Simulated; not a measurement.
**SiGeS (singlet): geometry optimisation**

Aim: relax a generated start of SiGeS (singlet) and see which bonds hold.

Computed with an electronic-structure code, Gaussian basis. Level: RKS PBE0/def2-TZVP.

### 1 Where the work starts

3 atoms, charge 0, spin multiplicity 1.

Atoms are counted from 1 here; the program's logs count them from 0.

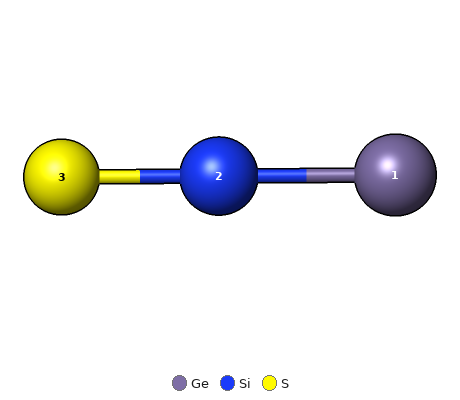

Start geometry, drawn with germanium purple, silicon blue, sulfur yellow; atoms are numbered from 1 in the order of the file.

Coordinates:

```mol
GeSSi
  3D, bonds by distance, orders not assigned

  3  2  0  0  0  0  0  0  0  0999 V2000
    0.0000    0.0000   -2.1710 Ge  0  0
    0.0000    0.0000    0.0818 Si  0  0
    0.0000    0.0000    2.0892 S   0  0
  1  2  8  0
  2  3  8  0
M  END
```

The start was built by rule and, where that kept it together, relaxed with GFN2-xTB. Sticks and bond lists go by distance. No spin-orbit coupling is included. 

### 2 Relaxation

in.yaml

```yaml
crystal:
  periodic: [false, false, false]
  atoms:
    - {symbol: Ge, position_ang: [0.000000, 0.000000, -2.170963]}
    - {symbol: Si, position_ang: [0.000000, 0.000000, 0.081794]}
    - {symbol: S, position_ang: [0.000000, 0.000000, 2.089170]}
basis:
  gaussian: {orbitals: def2-TZVP}
hamiltonian: {xc: pbe0}
relax: {f_tol: 0.004, max_steps: 80}
```

On the command line:

```
> dft run in.yaml --threads 1 --pin off --events-out ev --progress --plain --max-ram 2176MiB
```

What it wrote, shortened:

```text
Functional definition: PBE0
  name "PBE0"
  cite "Adamo & Barone, J. Chem. Phys. 110, 6158 (1999) doi:10.1063/1.478522"
  cite "Perdew, Burke & Ernzerhof, Phys. Rev. Lett. 77, 3865 (1996) doi:10.1103/PhysRevLett.77.3865"
  parent pbe
[...]
940 factors; their error is unknown
[...]
mean field -75215.89194139 eV, -2764.1330456833 hartree, gradient 7.9e-6 eV, S^2 0.000000; 1 other end points of the search recorded, 0 dependent functions left out
[...]
reference -75215.89196266 eV, -2764.1330464650 hartree; 31, 31 occupied and 91, 91 virtual orbitals, 940 factors
relax step   1: F+E_penalty+E_count = -75215.89194139 eV  Δ(F+E_penalty+E_count) = +0.000e0 eV  max|allowed force component| = 2.308e0 eV/Å  Δτ_max = 0.0000 Å  (53 SCF iters, accepted)
[...]
relax step   3: F+E_penalty+E_count = -75215.96833403 eV  Δ(F+E_penalty+E_count) = -5.344e-3 eV  max|allowed force component| = 1.307e-2 eV/Å  Δτ_max = 0.0166 Å  (31 SCF iters, accepted)
[...]
relax step   4: F+E_penalty+E_count = -75215.96834025 eV  Δ(F+E_penalty+E_count) = -6.221e-6 eV  max|allowed force component| = 8.743e-5 eV/Å  Δτ_max = 0.0007 Å  (23 SCF iters, accepted)
940 factors; their error is unknown
[...]
mean field -75215.96834025 eV, -2764.1358532899 hartree, gradient 2.4e-5 eV, S^2 0.000000; 2 other end points of the search recorded, 0 dependent functions left out
[...]
reference -75215.96836164 eV, -2764.1358540758 hartree; 31, 31 occupied and 91, 91 virtual orbitals, 940 factors
Total energy: -75215.96836164 eV, -2764.1358540758 hartree
Atom 0 at    -0.000000    -0.000000    -2.189481 Å, force     0.000000    -0.000000     0.000039 eV/Å
Atom 1 at     0.000000     0.000000     0.124022 Å, force    -0.000000     0.000000     0.000049 eV/Å
Atom 2 at    -0.000000    -0.000000     2.065460 Å, force     0.000000    -0.000000    -0.000087 eV/Å
Dipole moment:    -0.000000     0.000000    -0.474595 e Å
```

Run time: 7.5 s. Hardware: 1 thread of AMD EPYC 9R45, shared host; peak memory 0.27 GiB.

Relaxation path:

| step | energy from step 1 (eV) | largest force component (eV/Å) |
| --- | --- | --- |
| 1 | 0.0000 | 2.3078 |
| 2 | -0.0710 | 0.4949 |
| 3 | -0.0764 | 0.0131 |
| 4 | -0.0764 | 0.0001 |

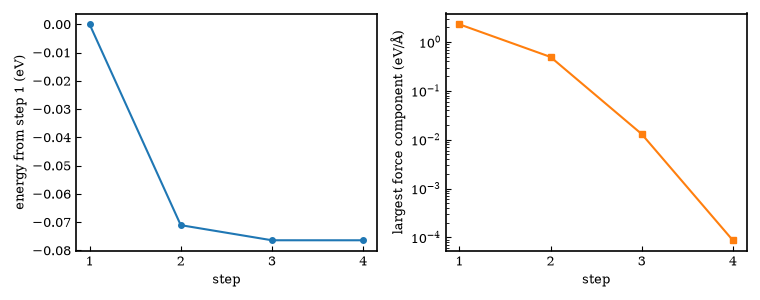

Energy and force, step by step.

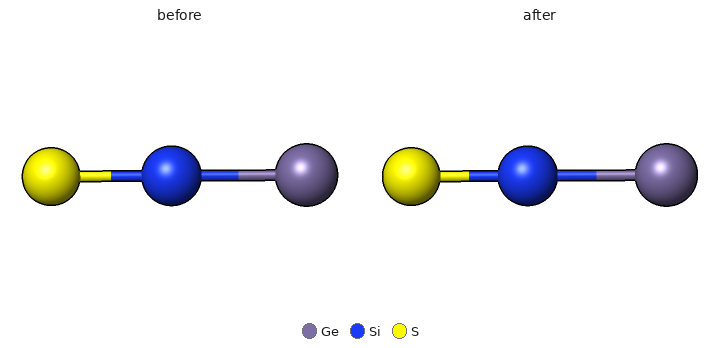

Before and after, at one scale.

Bond lengths before and after, largest changes first:

| bond | before (Å) | after (Å) | change (Å) |
| --- | --- | --- | --- |
| Si2–S3 | 2.007 | 1.941 | -0.066 |
| Ge1–Si2 | 2.253 | 2.314 | +0.061 |

Mulliken charges at the end point, from the report:

| atom | value (e) |
| --- | --- |
| Ge1 | 0.02 |
| Si2 | 0.20 |
| S3 | -0.22 |

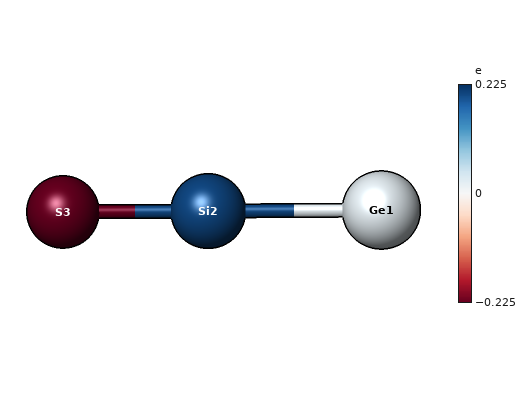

Mulliken charges at the end point, from the report, as colours on the atoms.

At the end: Bond lengths: Ge1–Si2 2.314 Å, Si2–S3 1.941 Å. Angles: Ge1–Si2–S3 180.0°.

### 3 Outcome

| quantity | value |
| --- | --- |
| steps | 4 |
| energy gained | 0.076 eV |
| shift from the start (rms) | 0.030 Å |
| total energy | -75215.9684 eV |
| dipole moment | 2.28 D |

**Reading.** The bonds of the start are those of the end. Si2–S3 went from 2.007 to 1.941 Å. No vibrations were run, so this is a stationary point, not a proven minimum, and this spin need not be the ground state's.
